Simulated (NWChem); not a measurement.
# CH6Si (SMILES C[SiH3]) at HF/3-21G

What is the energy change on altering one bond length of CH6Si at HF/3-21G? 

The results are computed with NWChem 7.3.0.

5 further runs of the same task are left out: 2 that didn't finish, 3 set aside as unsound or not needed. Runs told in other sessions of the task aren't counted.

**Experimental background.**

From NIST CCCBDB, for the gas: dipole moment 0.74 D.

How close the calculation comes is told below.

**1. The structure to begin with**

CH6Si has 8 atoms, charge 0, and is taken as a singlet. As SMILES, `C[SiH3]`. The coordinates come from a PBE0-D4/def2-TZVP relaxation.

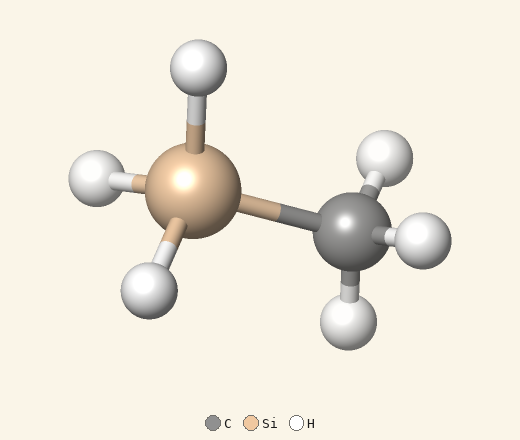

The structure, seen from a chosen angle (carbon grey, silicon light orange, hydrogen white).

**2. Energy and gradient at HF/3-21G**

Contents of run.py:

```python
from ase import Atoms
from ase.calculators.nwchem import NWChem

system = Atoms(['C', 'Si', 'H', 'H', 'H', 'H', 'H', 'H'], positions=[
    [-0.181500, 0.239740, -0.940300],
    [0.162420, -0.214550, 0.841500],
    [-1.240470, 0.112510, -1.175580],
    [0.395470, -0.391420, -1.619800],
    [0.086600, 1.280720, -1.133860],
    [-0.624960, 0.646220, 1.765390],
    [1.605560, -0.040010, 1.159870],
    [-0.203110, -1.633210, 1.102780],
])

calc = NWChem(
    label='mymol',
    theory='scf',
    memory='2200 mb',
    basis='3-21G',
    basispar='spherical bse',
    scf={'nopen': '0', 'rhf': None, 'thresh': '1e-08', 'maxiter': '80'},
)
system.calc = calc

forces = system.get_forces()
e = system.get_potential_energy()
print(f"E = {e:.6f} eV")
print("forces (eV/A):")
for s, f in zip(system.symbols, forces):
    print(f"{s:2s} {f[0]:10.5f} {f[1]:10.5f} {f[2]:10.5f}")
print("dipole (e A):", system.get_dipole_moment().round(4))
```

On the command line:

```bash
$ export ASE_NWCHEM_COMMAND="nwchem PREFIX.nwi > PREFIX.nwo"
$ python run.py
```

The log of the run:

```text
E = -8939.627239 eV
forces (eV/A):
C    -0.19684    0.26050   -1.02119
Si    0.15699   -0.20739    0.81319
H     0.25346    0.04546    0.00442
H    -0.15437    0.17129    0.11524
H    -0.07739   -0.24590   -0.00591
H    -0.02062    0.02185    0.04417
H     0.04669    0.00108    0.02587
H    -0.00792   -0.04695    0.02417
dipole (e A): [-0.0269  0.0355 -0.1393]
```

The calculator wrote mymol.nwi:

```
title "mymol"

permanent_dir mymol

scratch_dir mymol

start mymol

geometry units angstrom nocenter noautosym noautoz
  C  -1.8149999999999999e-01 2.3974000000000001e-01 -9.4030000000000002e-01
  Si 1.6242000000000001e-01 -2.1454999999999999e-01 8.4150000000000003e-01
  H  -1.2404700000000000e+00 1.1251000000000000e-01 -1.1755800000000001e+00
  H  3.9546999999999999e-01 -3.9141999999999999e-01 -1.6197999999999999e+00
  H  8.6599999999999996e-02 1.2807200000000001e+00 -1.1338600000000001e+00
  H  -6.2495999999999996e-01 6.4622000000000002e-01 1.7653900000000000e+00
  H  1.6055600000000001e+00 -4.0009999999999997e-02 1.1598700000000000e+00
  H  -2.0311000000000001e-01 -1.6332100000000001e+00 1.1027800000000001e+00
end

memory 2200 mb

basis spherical bse noprint
   * library 3-21G
end

scf
  nopen 0
  rhf
  thresh 1e-08
  maxiter 80
end

task scf gradient
```

mymol.nwo:

```text
Northwest Computational Chemistry Package (NWChem) 7.3.0
             --------------------------------------------------------

           Job information
           ---------------

    nwchem branch   = 7.3.0
    use scalapack   = T
    input           = mymol.nwi
    prefix          = mymol.
    data base       = mymol/mymol.db
    status          = startup
    nproc           =        1

           Memory information
           ------------------

    heap     =     72089598 doubles =      550.0 Mbytes
    stack    =     72089595 doubles =      550.0 Mbytes
    global   =    144179200 doubles =     1100.0 Mbytes (distinct from heap & stack)
    total    =    288358393 doubles =     2200.0 Mbytes
    verify   = yes
    hardfail = no

           Directory information
           ---------------------

  0 permanent = mymol
  0 scratch   = mymol

[... 130 lines left out ...]
 Convergence threshold     :          1.000E-08
[... 12 lines left out ...]
       Final RHF  results
[... 3 lines left out ...]
      One-electron energy =   -578.127809277322
[... 1 line left out ...]
 Nuclear repulsion energy =     62.848660536473
[... 31 lines left out ...]
                       ROHF Final Molecular Orbital Analysis
[... 193 lines left out ...]
                              NWChem Gradients Module
                              -----------------------

                                       mymol

  wavefunction    =   RHF

                         RHF ENERGY GRADIENTS

    atom               coordinates                        gradient
                 x          y          z           x          y          z
   1 C      -0.342985   0.453043  -1.776909    0.003828  -0.005066   0.019859
   2 Si      0.306929  -0.405441   1.590204   -0.003053   0.004033  -0.015814
   3 H      -2.344148   0.212613  -2.221524   -0.004929  -0.000884  -0.000086
[... 4 lines of this table left out ...]
   8 H      -0.383822  -3.086319   2.083952    0.000154   0.000913  -0.000470

                 ----------------------------------------
                 |  Time  |  1-e(secs)   |  2-e(secs)   |
                 ----------------------------------------
                 |  CPU   |       0.00   |       0.14   |
                 ----------------------------------------
                 |  WALL  |       0.00   |       0.14   |
                 ----------------------------------------

 Task  times  cpu:        0.7s     wall:        0.7s
 Total times  cpu:        0.7s     wall:        0.7s
```

Wall time 1.9 s (1 thread of Intel Xeon at 2.60GHz (Ice Lake), shared host); peak memory 0.099 GiB.

**3. The distorted shape: the energy at HF/3-21G**

Contents of struct.nw:

```
start struct
memory 2200 mb

geometry noautosym nocenter noautoz
 C     -0.456629     0.603163    -2.365704
 Si     0.162420    -0.214550     0.841500
 H     -1.515599     0.475933    -2.600984
 H      0.120341    -0.027997    -3.045204
 H     -0.188529     1.644143    -2.559264
 H     -0.624960     0.646220     1.765390
 H      1.605560    -0.040010     1.159870
 H     -0.203110    -1.633210     1.102780
end

basis spherical bse
 C library 3-21G
 Si library 3-21G
 H library 3-21G
end

scf
 thresh 1e-08
 maxiter 80
end

task scf energy
```

On the command line:

```bash
$ nwchem struct.nw > struct.out
```

The log of the run:

```text
[...]
  functions       =    34
[...]
  wavefunction    = RHF
[...]
         Total SCF energy =   -328.358319510380
      One-electron energy =   -546.921475723121
      Two-electron energy =    171.099596334209
 Nuclear repulsion energy =     47.463559878531
        Time for solution =      0.5s
[...]
```

Wall time 1.1 s (1 thread of Intel Xeon at 2.60GHz (Ice Lake), shared host); peak memory 0.098 GiB.

**4. Summary of results**

At HF/3-21G:

| quantity | value |
| --- | --- |
| first shape: total energy | -328.52524 Eh |
| first shape: dipole moment | 0.70 D |
| first shape: HOMO energy | -12.39 eV |
| first shape: LUMO energy | 4.86 eV |
| first shape: HOMO–LUMO gap | 17.26 eV |
| first shape: largest force on an atom | 1.072 eV/Å |
| distorted shape: total energy | -328.35832 Eh |
| distorted shape: dipole moment | 0.75 D |
| distorted shape: HOMO energy | -7.85 eV |
| distorted shape: LUMO energy | 0.36 eV |
| distorted shape: HOMO–LUMO gap | 8.22 eV |
| energy change with the C1–Si2 bond stretched from 1.871 to 3.367 Å | 4.542 eV |

In words: One bond (distorted shape) is far stretched, which a spin-restricted single reference describes badly; a broken-symmetry solution may lie lower. With the C1–Si2 bond stretched from 1.871 to 3.367 Å the energy rises by 4.54 eV (105 kcal/mol). The first shape isn't relaxed at this level, so the change isn't measured from a minimum. A restricted reference can't describe the breaking bond well at this length. The largest force (first shape) is 1.07 eV/Å: the shape isn't a stationary point for this species at this level. Mulliken charges (first shape) run from -1.06 on C1 to +0.98 on Si2; they depend strongly on the basis. The measured dipole moment is 0.74 D (NIST CCCBDB); the computed value is 0.04 D (5 %) too low.
